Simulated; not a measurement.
# C₅H₅ClF₂Ti: one molecule under many settings

Aim: run C₅H₅ClF₂Ti under a spread of inputs, and see what each costs and gives.

Program: an electronic-structure code, Gaussian basis. Level of theory: the settings change from run to run. These are calculated values, not measurements.

1 further run of the same task is left out (it didn't finish).

**1. The relaxed structure**

The structure was relaxed beforehand with PBE0-D4 in a triple-zeta def2 set.

SMILES `[F][Ti]1234([F])([Cl])[C@H]5[C@@H]1[C@@H]2[C@@H]3[C@H]54`, 14 atoms, charge 0, spin multiplicity 1.

Atoms are counted from 1 here; the program's logs count them from 0.

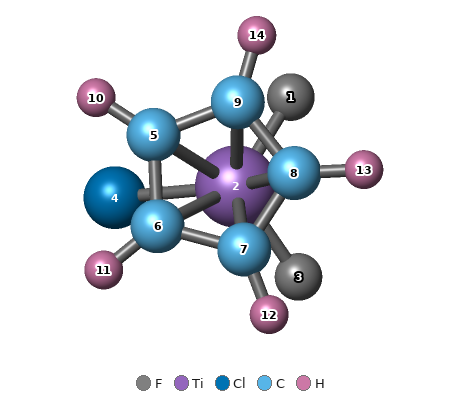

The structure; colours as in the key; atoms are numbered from 1 in the order of the file.

**2. PBE-QIDH/6-31G***

Set apart from the defaults: high accuracy.

The input, in.yaml:

```yaml
crystal:
  periodic: [false, false, false]
  atoms:
    - {symbol: F, position_ang: [-2.154755, -1.247090, 0.600789]}
    - {symbol: Ti, position_ang: [-1.194297, 0.212455, 0.342312]}
    - {symbol: F, position_ang: [-1.376789, 1.129511, 1.840671]}
    - {symbol: Cl, position_ang: [-2.334295, 1.375621, -1.171213]}
    - {symbol: C, position_ang: [0.415234, -0.279656, -1.317290]}
    - {symbol: C, position_ang: [0.810715, 0.926467, -0.685812]}
    - {symbol: C, position_ang: [1.102656, 0.638004, 0.657072]}
    - {symbol: C, position_ang: [0.869893, -0.739424, 0.867533]}
    - {symbol: C, position_ang: [0.464891, -1.306876, -0.361198]}
    - {symbol: H, position_ang: [0.083788, -0.375288, -2.340049]}
    - {symbol: H, position_ang: [0.830312, 1.901746, -1.147877]}
    - {symbol: H, position_ang: [1.372251, 1.355390, 1.417022]}
    - {symbol: H, position_ang: [0.947264, -1.258986, 1.811520]}
    - {symbol: H, position_ang: [0.163152, -2.331873, -0.513471]}
basis:
  gaussian: {orbitals: "6-31G*"}
hamiltonian: {xc: {name: PBE-QIDH}}
accuracy: high
```

Command:

```bash
> dft run in.yaml --threads 2 --pin off --events-out ev --progress --plain --max-ram 22528MiB --backend cpu
```

What it wrote:

```text
Functional definition: PBE-QIDH
  name "PBE-QIDH"
  cite "Brémond, Sancho-García, Pérez-Jiménez & Adamo, J. Chem. Phys. 141, 031101 (2014) doi:10.1063/1.4890314"
  cite "Perdew, Burke & Ernzerhof, Phys. Rev. Lett. 77, 3865 (1996) doi:10.1103/PhysRevLett.77.3865"
  parameter a = 3^(-1/3)
  parameter c = 1/3
  exchange = (1 - a)*pbe_x + a*exact_x
  correlation = (1 - c)*pbe_c + c*(mp2_os + mp2_ss)
4017 factors; integrals over basis functions are off by at most 4.7e-9 eV
mean field evaluation 1: about -46284.3201 eV, gradient 6.7e1 eV
mean field evaluation 2: about -46284.4124 eV, gradient 6.7e1 eV
mean field evaluation 4: about -46294.0220 eV, gradient 1.8e1 eV
mean field evaluation 8: about -46294.5687 eV, gradient 4.4e-1 eV
mean field evaluation 16: about -46294.5694 eV, gradient 3.5e-4 eV
mean field -46294.56944158 eV, -1701.2940473917 hartree, gradient 9.5e-8 eV, S^2 0.000000; 0 other end points of the search recorded, 0 dependent functions left out
17 core orbitals not correlated: weight in the atoms' cores, before any rotation towards them, 1.000 or more for the frozen orbitals, at most 0.000 for the correlated occupied ones
reference -46294.56944390 eV, -1701.2940474773 hartree; 29, 29 occupied and 124, 124 virtual orbitals, 4017 factors
second order -46.25210636 eV of doubles, -0.00000000 eV of singles
Total energy: -46309.98681269 eV, -1701.8606253300 hartree
```

Run time: 30 s. Hardware: 2 threads of AMD EPYC 7R13, shared host; peak memory 1.3 GiB.

**3. PBE/def2-SVPD**

Options: the search for lower states set to full.

Edit in.yaml of step 2 so:

```diff
@@ -18,4 +18,4 @@
 basis:
-  gaussian: {orbitals: "6-31G*"}
-hamiltonian: {xc: {name: PBE-QIDH}}
-accuracy: high
+  gaussian: {orbitals: def2-SVPD}
+hamiltonian: {xc: {name: PBE}}
+scf: {lower_state_search: full}
```

Launched as before.

What it wrote (excerpt; [...] marks lines left out):

```text
Functional definition: PBE
  name "PBE"
  cite "Perdew, Burke & Ernzerhof, Phys. Rev. Lett. 77, 3865 (1996) doi:10.1103/PhysRevLett.77.3865"
  parent pbe
[...]
2187 factors; their error is unknown
[...]
mean field -46308.13435240 eV, -1701.7925486697 hartree, gradient 1.9e-5 eV, S^2 0.000000; 3 other end points of the search recorded, 0 dependent functions left out
reference -46308.13441811 eV, -1701.7925510848 hartree; 46, 46 occupied and 201, 201 virtual orbitals, 2187 factors
Total energy: -46308.13441811 eV, -1701.7925510848 hartree
```

Wall time 18 s (2 threads of AMD EPYC 7R13, shared host); peak memory 0.61 GiB.

**4. B3LYP5/def2-mTZVPP**

Options: charge +1, multiplicity 2, restricted open-shell orbitals, a grid of angular degree 23.

Edit in.yaml of step 3 so:

```diff
@@ -18,4 +18,6 @@
 basis:
-  gaussian: {orbitals: def2-SVPD}
-hamiltonian: {xc: {name: PBE}}
-scf: {lower_state_search: full}
+  gaussian: {orbitals: def2-mTZVPP, final_grid: {core_spheres: 8, valence_spheres: 7, degree: 23}}
+total_charge: 1
+magnetization: {spin_polarized: false, initial_magnetization: 1}
+hamiltonian: {xc: {name: B3LYP5}}
+output: {forces: true}
```

Launched as before.

What it wrote (excerpt; [...] marks lines left out):

```text
Functional definition: B3LYP5
  name "B3LYP5"
  cite "Stephens, Devlin, Chabalowski & Frisch, J. Phys. Chem. 98, 11623 (1994) doi:10.1021/j100096a001"
  cite "Becke, Phys. Rev. A 38, 3098 (1988) doi:10.1103/PhysRevA.38.3098"
  cite "Lee, Yang & Parr, Phys. Rev. B 37, 785 (1988) doi:10.1103/PhysRevB.37.785"
  cite "Vosko, Wilk & Nusair, Can. J. Phys. 58, 1200 (1980) doi:10.1139/p80-159"
[...]
2115 factors; integrals over basis functions are off by at most 1.1e-3 eV
[...]
mean field -46330.41710498 eV, -1702.6114247232 hartree, gradient 5.3e-6 eV, S^2 0.750000; 5 other end points of the search recorded, 0 dependent functions left out
[...]
reference -46330.41738150 eV, -1702.6114348854 hartree; 46, 45 occupied and 182, 183 virtual orbitals, 2115 factors
Total energy: -46330.41738150 eV, -1702.6114348854 hartree
[...]
Atom 4 at     0.415234    -0.279656    -1.317290 Å, force    -0.174058    -1.953326    -0.616925 eV/Å
Atom 5 at     0.810715     0.926467    -0.685812 Å, force     0.933024     1.425260     1.155808 eV/Å
Atom 6 at     1.102656     0.638004     0.657072 Å, force     0.075774     1.386332    -0.275338 eV/Å
Atom 7 at     0.869893    -0.739424     0.867533 Å, force     0.848541    -0.489390     0.390274 eV/Å
Atom 8 at     0.464891    -1.306876    -0.361198 Å, force    -0.524538    -0.449620    -1.225595 eV/Å
Atom 9 at     0.083788    -0.375288    -2.340049 Å, force     0.144325    -0.065718    -0.121899 eV/Å
Atom 10 at     0.830312     1.901746    -1.147877 Å, force     0.182813     0.053131    -0.059238 eV/Å
Atom 11 at     1.372251     1.355390     1.417022 Å, force     0.080911     0.014263     0.011202 eV/Å
Atom 12 at     0.947264    -1.258986     1.811520 Å, force     0.113321    -0.074037     0.069573 eV/Å
Atom 13 at     0.163152    -2.331873    -0.513471 Å, force     0.058630    -0.053118    -0.024016 eV/Å
Dipole moment:     1.193627    -0.187455    -0.389744 e Å
```

It took 44 s on 2 threads of AMD EPYC 7R13, shared host; peak memory 1.1 GiB.

Largest force 2.676 eV/Å.

**5. PBE/aug-cc-pVDZ**

This run has coordinates scaled by 1.25, D3(BJ) with three-body dispersion.

The input, in.yaml:

```yaml
crystal:
  periodic: [false, false, false]
  atoms:
    - {symbol: F, position_ang: [-2.693444, -1.558863, 0.750986]}
    - {symbol: Ti, position_ang: [-1.492871, 0.265568, 0.427890]}
    - {symbol: F, position_ang: [-1.720986, 1.411888, 2.300839]}
    - {symbol: Cl, position_ang: [-2.917869, 1.719527, -1.464016]}
    - {symbol: C, position_ang: [0.519043, -0.349570, -1.646612]}
    - {symbol: C, position_ang: [1.013394, 1.158084, -0.857265]}
    - {symbol: C, position_ang: [1.378320, 0.797505, 0.821340]}
    - {symbol: C, position_ang: [1.087366, -0.924280, 1.084416]}
    - {symbol: C, position_ang: [0.581114, -1.633595, -0.451497]}
    - {symbol: H, position_ang: [0.104734, -0.469111, -2.925062]}
    - {symbol: H, position_ang: [1.037890, 2.377183, -1.434847]}
    - {symbol: H, position_ang: [1.715314, 1.694237, 1.771278]}
    - {symbol: H, position_ang: [1.184080, -1.573733, 2.264399]}
    - {symbol: H, position_ang: [0.203940, -2.914842, -0.641838]}
basis:
  gaussian: {orbitals: aug-cc-pVDZ}
hamiltonian: {xc: {name: PBE}, dispersion: d3bjatm}
output: {forces: true}
```

Command:

```bash
> dft run in.yaml --threads 2 --pin off --events-out ev --progress --plain --max-ram 22528MiB --backend cuda --devices 0, --max-vram 18GiB
```

What it wrote (excerpt; [...] marks lines left out):

```text
Functional definition: PBE
  name "PBE"
  cite "Perdew, Burke & Ernzerhof, Phys. Rev. Lett. 77, 3865 (1996) doi:10.1103/PhysRevLett.77.3865"
  parent pbe
[...]
2687 factors; their error is unknown
[...]
mean field -46308.77857085 eV, -1701.8162232612 hartree, gradient 8.6e-5 eV, S^2 0.000000; 4 other end points of the search recorded, 0 dependent functions left out
[...]
reference -46308.77867281 eV, -1701.8162270081 hartree; 46, 46 occupied and 246, 246 virtual orbitals, 2687 factors
Total energy: -46309.19580512 eV, -1701.8315563380 hartree
Atom 0 at    -2.693444    -1.558863     0.750986 Å, force     2.231698     3.175663    -0.637159 eV/Å
Atom 1 at    -1.492871     0.265568     0.427890 Å, force    -1.097589    -0.415659     1.485920 eV/Å
Atom 2 at    -1.720986     1.411888     2.300839 Å, force     0.535603    -2.006324    -3.340599 eV/Å
[...]
Atom 4 at     0.519043    -0.349570    -1.646612 Å, force     0.011650     0.321569     3.064147 eV/Å
Atom 5 at     1.013394     1.158084    -0.857265 Å, force    -0.904437    -2.471907     1.601658 eV/Å
Atom 6 at     1.378320     0.797505     0.821340 Å, force    -1.773276    -1.738720    -1.912681 eV/Å
Atom 7 at     1.087366    -0.924280     1.084416 Å, force    -1.077547     1.600189    -2.380920 eV/Å
Atom 8 at     0.581114    -1.633595    -0.451497 Å, force    -0.196192     3.069435     0.604850 eV/Å
Atom 9 at     0.104734    -0.469111    -2.925062 Å, force     1.291885     0.401851     4.154673 eV/Å
Atom 10 at     1.037890     2.377183    -1.434847 Å, force    -0.131797    -3.941916     1.880417 eV/Å
Atom 11 at     1.715314     1.694237     1.771278 Å, force    -1.168845    -2.897935    -3.062619 eV/Å
Atom 12 at     1.184080    -1.573733     2.264399 Å, force    -0.346272     2.111141    -3.816005 eV/Å
Atom 13 at     0.203940    -2.914842    -0.641838 Å, force     1.149799     4.172917     0.639325 eV/Å
Dipole moment:     1.470174    -0.305631    -0.336863 e Å
```

It took 4.4 s on 1 × H100 (card shared with other runs) with 2 threads of AMD EPYC 7R13, shared host; peak host memory 0.92 GiB.

Largest force 4.375 eV/Å, dipole 7.39 D.

(Part 1 of 2 ends here.)
